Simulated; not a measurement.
**Single-point calculation, with input and output: H2**

- system: H2
- method: RKS BHLYP-D4/def2-TZVPP

The geometry comes from this level: PBE0-D4/def2-TZVP.

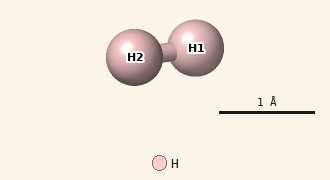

Figure 1. The input geometry (ball-and-stick view, seen at a tilt; atoms are numbered from 1 in the order of the input). Bond lengths as drawn: H–H 0.75 Å.

## Input file
```yaml
crystal:
  periodic: [false, false, false]
  atoms:
    - {symbol: H, position_ang: [-1.328956, -1.279583, 0.575444]}
    - {symbol: H, position_ang: [-0.584777, -1.332471, 0.580619]}
basis:
  gaussian: {orbitals: def2-TZVPP}
hamiltonian: {xc: {name: BHLYP}, dispersion: d4}
```

Launched with:
```bash
dft run in.yaml --threads 4 --pin off --events-out ev --progress --plain --max-ram 9574MiB
```

## What the program printed
```
Functional definition: BHLYP
  name "BHLYP"
  cite "Becke, J. Chem. Phys. 98, 1372 (1993) doi:10.1063/1.464304"
  cite "Becke, Phys. Rev. A 38, 3098 (1988) doi:10.1103/PhysRevA.38.3098"
  cite "Lee, Yang & Parr, Phys. Rev. B 37, 785 (1988) doi:10.1103/PhysRevB.37.785"
  parameter a = 0.5
  exchange = (1 - a)*b88_x + a*exact_x
  correlation = lyp_c
118 factors; their error is unknown
mean field evaluation 1: about -31.8208 eV, gradient 2.9e0 eV
mean field evaluation 2: about -31.8392 eV, gradient 1.2e-1 eV
mean field evaluation 4: about -31.8388 eV, gradient 1.2e-1 eV
mean field evaluation 8: about -31.8381 eV, gradient 5.2e-5 eV
mean field -31.83808389 eV, -1.1700280025 hartree, gradient 5.6e-5 eV, S^2 0.000000; 0 other end points of the search recorded, 0 dependent functions left out
reference -31.83817945 eV, -1.1700315142 hartree; 1, 1 occupied and 27, 27 virtual orbitals, 118 factors
Total energy: -31.83992301 eV, -1.1700955888 hartree
```

## Summary

```csv
quantity,value
outcome,converged
total energy,−31.8399 eV
mean-field energy,−31.8382 eV
dispersion energy,−0.0017 eV
SCF solution under orbital rotations,stable
hardware,"4 threads of Arm Neoverse V2, 23 GiB of memory available, shared host"
peak memory,0.44 GiB
```

Timing: the BHLYP-D4/def2-TZVPP run behind this (2 atoms in its input) took 0.1 s on 4 threads of Arm Neoverse V2. The machine was shared, so the time is rough. The program was a development build.
